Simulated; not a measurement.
# P (layers cut from the bulk crystal): band gap by G0W0 on HSE06

How far does one-shot GW move the HSE06 gap of P (layers cut from the bulk crystal)?

Method: HSE06, then G0W0 on it, plane waves, PAW, in the unnamed code.

### 1. Set-up

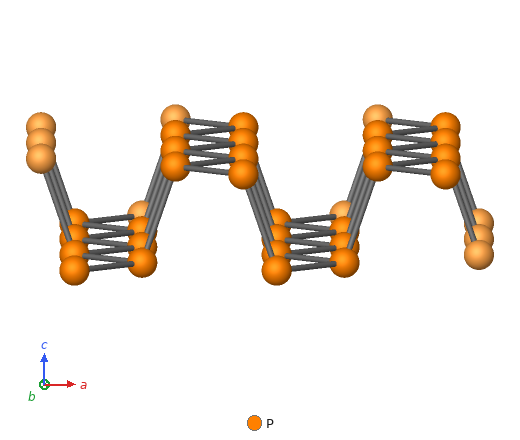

Start, viewed nearly edge on; phosphorus orange. 2×3×1 cells are drawn. Some periodic images of atoms are drawn too.

The cell holds 4 atoms: 4 P. Its edges and angles: a = 4.439 Å, b = 3.297 Å, c = 27.400 Å, α = 90.0°, β = 90.0°, γ = 90.0°. It derives from P. Vacuum lies along c.

The structure was relaxed with PBE-D3(BJ). The runs that relaxed it are not among those shown. The default PAW set here is soft_2. Its files were made with PBE. The Coulomb interaction is cut off across the vacuum.

### 2. HSE06 levels on the mesh and at listed points

HSE06 mixes in a quarter of exact exchange at short range.

This step: DFT, HSE06, plane waves, PAW.

Contents of input.yaml:

```yaml
crystal:
  lattice:
    - [4.4390622987, 0.0, 0.0]
    - [0.0, 3.2970572555, 0.0]
    - [0.0, 0.0, 27.4]
  atoms:
    - { symbol: P, position: [0.4175124655, 0.3983795, 0.4612794121] }
    - { symbol: P, position: [0.0824875345, 0.8983795, 0.4612794121] }
    - { symbol: P, position: [0.9175124655, 0.8983795, 0.5387205879] }
    - { symbol: P, position: [0.5824875345, 0.3983795, 0.5387205879] }
  periodic: [true, true, false]
kpoints:
  mp_grid: { grid: [4, 6, 1] }
  band_path:
    path:
      - [0.0, 0.0, 0.0]
      - [0.5, 0.0, 0.0]
      - [0.5, 0.5, 0.0]
      - [0.0, 0.5, 0.0]
      - [0.0, 0.05, 0.0]
    npoints: 1
hamiltonian:
  xc: hse06
scf:
  occupations: { method: fixed }
  n_extra_bands: 5
  convergence: { dr2_threshold: 1.0e-10 }
output:
  eigenvalues: true
```

Launch:

```bash
$ dft run input.yaml --threads 2 --pin off --max-ram 92160MiB --backend cuda --events-out ev --progress --plain --runs-dir out --devices 1 --max-vram 13GiB  # rebuilt from the run's record
```

Numbers of over 12 decimals in the logs are rounded to 6 here.

What it wrote:

```text
scf.n_extra_bands = 5 over 10 filled bands (N_el = 20.0): the run solves 15 bands
GPUs: using 1 of 1 available (devices: 1).
Engine: dft, x86_64-unknown-linux-gnu
Pseudopotentials: kind: paw
Pseudopotential: P, paw, valence charge 5, recommended cutoff 420 eV (normal), P.paw
Functional definition: HSE06
  parameter a = 0.25
  parameter omega = 0.11/bohr
  exchange = pbe_x - a*pbe_x_sr(omega) + a*exact_x_sr(omega)
  correlation = pbe_c
davidson cushion auto → on  (no smearing: the cushion is to keep the highest requested band from converging to the state above it; pin scf.eigensolver.cushion to override)
device memory: the entry about to start is reckoned to put 1.3 GiB on a device that reports 67.4 GiB free (of which the cap on the GPU budget leaves the run 13.0 GiB)
GPU FFT provider: cuFFT
GPU libraries: cuBLAS 13.8.2, cuFFT 12.4.0, cuSOLVER 12.3.4
Crystal: 4 atoms, lattice volume = 401.022 Å³
Basis set: ecut = 420 eV, 7891 PW (Γ)
Bands: 15, of which v1, the nominal top of the filled ones, is band 10 counted from 1 (9 counted from 0)
Symmetry: 8 space group operations
Space group: Pmna (ITA 53), of the structure as read, at distance tolerance 7.4e-5 Å
k-points: 12 of 24
Non-local potential: P, projectors of the file, l = 0: 2, l = 1: 2, l = 2: 2
PAW form: soft (Blöchl's): semilocal exchange-correlation on the pseudo side does not see the compensation charge
PAW frozen core: P, regenerated for the run's functional, and the local potential with it (the file was generated under x = pbe(κ = 0.804, μ = 0.219515), c = pbe(β = 0.066725))
PAW one-centre angular grid: P, 110 points (default); XC on 64 Gauss nodes
Initial density: superposition of atomic densities (neutral atoms: chi_scale 0, normalization atom), corrected by the library's trained network
Initial wavefunctions: pseudopotential atomic-orbital guess
GPU buffer pool allocated for 138240 grid points (all kernels)
GPU transforms: local potential and band sums: pruned to the plane-wave sphere, on 30×24×192
Functional: x = pbe(κ = 0.804, μ = 0.219515), c = pbe(β = 0.066725), warm-up for x = pbe(κ = 0.804, μ = 0.219515) + 0.25 (exact − pbe) at short range (hse, ω = 0.207870 Å⁻¹), c = pbe(β = 0.066725); HSE06 as pw.x's `hse` composes it (authors' and Libxc's form: `xc: wpbeh`)
SCF iter   1: F=—  HF=-3022.607095 eV  |F-HF|=—  |Δ(HF+E_count)|=         —  Δρ=1.20e-3  dr2=7.63e-3  ethr=1.77e-3  ⟨swp⟩=9.8  Hψ=1095  notcnv=0
preconditioner: auto → none  [insulator: Δε(μ)=0.729 eV  Ē_g=9.224 eV  n_scr=28 (ndim 8)  ℏωp=8.3 eV  f_vac=0.756]
SCF iter   2: F=—  HF=-3022.607594 eV  |F-HF|=—  |Δ(HF+E_count)|=   4.99e-4  Δρ=5.09e-4  dr2=1.37e-3  ethr=3.81e-5  ⟨swp⟩=5.2  Hψ=672  notcnv=0  defer=1
SCF iter   3: F=—  HF=-3022.607465 eV  |F-HF|=—  |Δ(HF+E_count)|=   1.29e-4  Δρ=2.68e-4  dr2=1.94e-4  ethr=6.83e-6  ⟨swp⟩=3.7  Hψ=534  notcnv=0  defer=1
SCF iter   4: F=-3022.607555 eV  HF=-3022.607526 eV  |F-HF|=2.93e-5  |Δ(HF+E_count)|=   6.07e-5  Δρ=1.16e-4  dr2=2.99e-5  ethr=9.69e-7  ⟨swp⟩=3.8  Hψ=505  notcnv=0  defer=3
SCF 1 stopped early in 4 iterations: F = -3022.607555 eV  dr2 = 2.99e-5
  greatest PAW one-centre occupation: 0.809 electrons in one spin orbital (limit 2), on the P atom at site 3 (counted from 0), in its partial waves of l = 0
device memory: the entry about to start is reckoned to put 2.0 GiB (of the 2.1 GiB reckoned in all, the device holds 0.1 GiB already) on a device that reports 56.5 GiB free (of which the cap on the GPU budget leaves the run 12.9 GiB)
GPU FFT provider: cuFFT
GPU libraries: cuBLAS 13.8.2, cuFFT 12.4.0, cuSOLVER 12.3.4
Initial density: handed on by an earlier stage of this run
Initial wavefunctions: those handed on with the density
GPU buffer pool allocated for 138240 grid points (all kernels)
GPU transforms: local potential and band sums: pruned to the plane-wave sphere, on 30×24×192
Functional: x = pbe(κ = 0.804, μ = 0.219515) + 0.25 (exact − pbe) at short range (hse, ω = 0.207870 Å⁻¹), c = pbe(β = 0.066725); HSE06 as pw.x's `hse` composes it (authors' and Libxc's form: `xc: wpbeh`)
Exchange kernel: α = 0.2500, screened, ω = 0.2079 Å⁻¹, Wigner–Seitz truncation, v(0) = 1044.5991 eV·Å³, q-mesh 4×6×1, nearest image of the exchange supercell L = 17.76 Å, pair-density grid 30×24×192, without the augmentation charges, whose exchange is taken in its separable form by FFT convolution over the k-point mesh (the finest that the files' search goes to), smooth part of the exact exchange by density-matrix convolution in up to 7.80 GiB of GPU memory as planned if the GPU has room (build and FFT work areas not counted)
Frozen-core exchange: fock
SCF iter   1: F=—  HF=-3024.398177 eV  |F-HF|=—  |Δ(HF+E_count)|=         —  Δρ=1.80e-3  dr2=1.28e-2  ethr=1.49e-6  ⟨swp⟩=11.1  Hψ=1156  notcnv=1
preconditioner: auto → none  [insulator: Δε(μ)=1.352 eV  Ē_g=10.627 eV  n_scr=28 (ndim 8)  ℏωp=8.3 eV  f_vac=0.753]
SCF iter   2: F=—  HF=-3024.393668 eV  |F-HF|=—  |Δ(HF+E_count)|=   4.51e-3  Δρ=7.24e-4  dr2=2.46e-3  ethr=1.49e-6  ⟨swp⟩=5.1  Hψ=739  notcnv=0  defer=2
SCF iter   3: F=—  HF=-3024.401673 eV  |F-HF|=—  |Δ(HF+E_count)|=   8.01e-3  Δρ=5.23e-4  dr2=9.99e-4  ethr=1.49e-6  ⟨swp⟩=5.2  Hψ=722  notcnv=0  defer=4
iter 4 solved again at ethr=1.18e-7 eV; its pass at ethr=1.49e-6 eV (dr2=2.36e-5 eV) is discarded
SCF iter   4: F=—  HF=-3024.401348 eV  |F-HF|=—  |Δ(HF+E_count)|=   3.25e-4  Δρ=9.39e-5  dr2=5.48e-5  ethr=1.18e-7  ⟨swp⟩=3.0  Hψ=981  notcnv=0  defer=1
SCF iter   5: F=—  HF=-3024.401587 eV  |F-HF|=—  |Δ(HF+E_count)|=   2.39e-4  Δρ=7.82e-5  dr2=4.10e-5  ethr=1.18e-7  ⟨swp⟩=5.1  Hψ=657  notcnv=0  defer=4
SCF iter   6: F=-3024.401574 eV  HF=-3024.401575 eV  |F-HF|=1.39e-6  |Δ(HF+E_count)|=   1.25e-5  Δρ=1.28e-5  dr2=2.93e-6  ethr=1.18e-7  ⟨swp⟩=3.5  Hψ=543  notcnv=0  defer=2
SCF 2 stopped early in 6 iterations: F = -3024.401574 eV  dr2 = 2.93e-6
  greatest PAW one-centre occupation: 0.805 electrons in one spin orbital (limit 2), on the P atom at site 2 (counted from 0), in its partial waves of l = 0
hybrid outer 1: dexx = +1.007e-2 eV, tail = 8.36e-6 eV
GPU FFT provider: cuFFT
GPU libraries: cuBLAS 13.8.2, cuFFT 12.4.0, cuSOLVER 12.3.4
GPU buffer pool allocated for 138240 grid points (all kernels)
GPU transforms: local potential and band sums: pruned to the plane-wave sphere, on 30×24×192
Exchange kernel: α = 0.2500, screened, ω = 0.2079 Å⁻¹, Wigner–Seitz truncation, v(0) = 1044.5991 eV·Å³, q-mesh 4×6×1, nearest image of the exchange supercell L = 17.76 Å, pair-density grid 30×24×192, without the augmentation charges, whose exchange is taken in its separable form by FFT convolution over the k-point mesh (the finest that the files' search goes to), smooth part of the exact exchange by density-matrix convolution in up to 7.80 GiB of GPU memory as planned if the GPU has room (build and FFT work areas not counted)
Frozen-core exchange: fock
SCF iter   1: F=—  HF=-3024.401616 eV  |F-HF|=—  |Δ(HF+E_count)|=         —  Δρ=8.64e-6  dr2=3.55e-7  ethr=2.09e-7  ⟨swp⟩=4.1  Hψ=464  notcnv=0
preconditioner: auto → none  [insulator: Δε(μ)=1.409 eV  Ē_g=10.651 eV  n_scr=28 (ndim 8)  ℏωp=8.3 eV  f_vac=0.753]
SCF iter   2: F=—  HF=-3024.401616 eV  |F-HF|=—  |Δ(HF+E_count)|=   4.52e-8  Δρ=3.25e-6  dr2=9.84e-8  ethr=1.36e-9  ⟨swp⟩=5.2  Hψ=683  notcnv=0  defer=2
SCF iter   3: F=—  HF=-3024.401616 eV  |F-HF|=—  |Δ(HF+E_count)|=   4.47e-7  Δρ=2.56e-6  dr2=5.23e-8  ethr=1.71e-10  ⟨swp⟩=5.5  Hψ=692  notcnv=0  defer=8
iter 4 solved again at ethr=2.81e-12 eV; its pass at ethr=1.71e-10 eV (dr2=5.62e-10 eV) is discarded
SCF iter   4: F=—  HF=-3024.401616 eV  |F-HF|=—  |Δ(HF+E_count)|=   1.58e-8  Δρ=4.06e-7  dr2=1.92e-9  ethr=2.81e-12  ⟨swp⟩=4.7  Hψ=1095  notcnv=0  defer=2
SCF iter   5: F=—  HF=-3024.401616 eV  |F-HF|=—  |Δ(HF+E_count)|=   1.24e-8  Δρ=4.09e-7  dr2=5.55e-10  ethr=2.81e-12  ⟨swp⟩=6.2  Hψ=739  notcnv=0  defer=13
SCF iter   6: F=—  HF=-3024.401616 eV  |F-HF|=—  |Δ(HF+E_count)|=  1.86e-10  Δρ=9.10e-8  dr2=1.17e-10  ethr=2.60e-12  ⟨swp⟩=3.7  Hψ=482  notcnv=0  defer=4
SCF iter   7: F=-3024.401616 eV  HF=-3024.401616 eV  |F-HF|=1.05e-11  |Δ(HF+E_count)|=  6.01e-10  Δρ=9.14e-8  dr2=4.20e-11  ethr=1.00e-12  ⟨swp⟩=7.7  Hψ=665  notcnv=0
SCF 3 converged in 7 iterations: F = -3024.401616 eV  dr2 = 4.20e-11
  greatest PAW one-centre occupation: 0.805 electrons in one spin orbital (limit 2), on the P atom at site 3 (counted from 0), in its partial waves of l = 0
hybrid outer 2: dexx = +5.925e-7 eV, tail = 1.36e-9 eV, Δε = 1.73e-3 eV (about 2.15e-5 eV left of the loop's levels)
device memory: the entry about to start is reckoned to put 0.8 GiB on a device that reports 55.9 GiB free (of which the cap on the GPU budget leaves the run 13.0 GiB)
NSCF: frozen V_eff on 5 k-points
hybrid SCF converged: 2 outer / 13 inner (+4 warm-up), last move |dexx| = 5.93e-7 eV, tail = 1.36e-9 eV
Stability not checked: this state was not tested for a lower state beside it, because the functional holds exact exchange (a hybrid, or Hartree-Fock), whose exchange loop this test does not read (fock_operator; see scf.lower_state_search)
Free energy (F): -3024.401616 eV
Frozen-core exchange: fock
Harris-Foulkes:  -3024.401616 eV  (|F-HF|=1.05e-11)
Internal energy: -3024.401616 eV  (E = F + TS)
E sigma→0 (E₀):  -3024.401616 eV
Fermi energy:    -5.350161 eV
--- Per-component energies (eV) ---
  E_band       = -243.727616
  E_kinetic    = 279.043976
  E_local      = -13762.136960  (includes V_loc(G=0)·N_el)
  E_nonlocal   = 133.983797
  E_hartree    = 6698.208521
  E_xc         = -199.564714
  E_vxc        = -196.096227  (∫ρ·V_xc dr)
  E_exx        = -32.062579  (= α·E_x^exact, valence–valence)
  E_paw        = -2291.887244  (= ΣΔE_a)
  E_vpaw       = -30.814098  (= ΣTr[D̂ρ^β])
  E_aug_tail   = 0.000013  (compensation charges beyond the density's cutoff)
  E_ewald      = 6150.316180
  E_core_change = -0.302608  (= ΣΔE_core)
  E_smearing   = -0.000000  (= −TS)
  E_closure    = -0.000000  (closes the sum)
  Σ components = -3024.401616   (vs F -3024.401616, Δ=-4.55e-13)
--- Band table (eV; the first three rows and the last of 12) ---
  k-point 0: bands = [... 6 lower, -9.1390, -7.3960, -7.2748, -5.3502, -3.9406, -3.0653, -1.7493, -0.9400, ... 1 higher]
  k-point 1: bands = [... 6 lower, -10.2247, -8.4508, -7.2553, -5.5153, -3.5929, -2.5293, -0.6085, -0.1696, ... 1 higher]
  k-point 2: bands = [... 6 lower, -9.3171, -8.4296, -7.4097, -6.4132, -3.7138, -2.6436, -2.3937, -1.8704, ... 1 higher]
  k-point 11: bands = [... 6 lower, -10.7095, -10.7095, -6.8031, -6.8031, -2.1566, -2.1566, -0.1178, -0.1178, ... 1 higher]
  the weakly bound empty levels are not read free of the cell's end (exact_exchange)
```

Run time: 17 s. Hardware: 1 × NVIDIA H100 80GB HBM3 (shared by 6 runs) with 2 threads of AMD EPYC 7R13 (Zen 3), shared host; peak memory 1.8 GiB; 19 s of CPU time.

This step gave:

```
gap                             : 1.410 eV
valence top at                  : Γ
conduction bottom at            : Γ
least direct gap                : 1.410 eV
cell height                     : 27.4 Å
thickness between outer atoms   : 2.122 Å
ionisation potential (top face) : 5.350 eV
electron affinity (top face)    : 3.941 eV
exact-exchange fraction         : 0.25
```

Over mesh and listed points the gap is 1.410 eV, direct, at k = Γ.

(Continued in part 2 of 2.)

[Paths, hosts, dates, memory and timing lines, banners, echoed tables and standing remarks are left out of the program output.]

[Logs are printed without paths, hosts, clocks, repeated set-up lines and the standing remarks that a program may print on its own settings, such as how far it seeks lower states.]

[Runs of the session that timed out or met a known fault of the program may be left out.]

[Cells called generated may have been cut or substituted from an entry of the Crystallography Open Database or the Materials Project.]

[Hosts, paths, dates, database ids (printed as entryN), source tags and the programs' standing remarks are cut or masked in the printed files.]
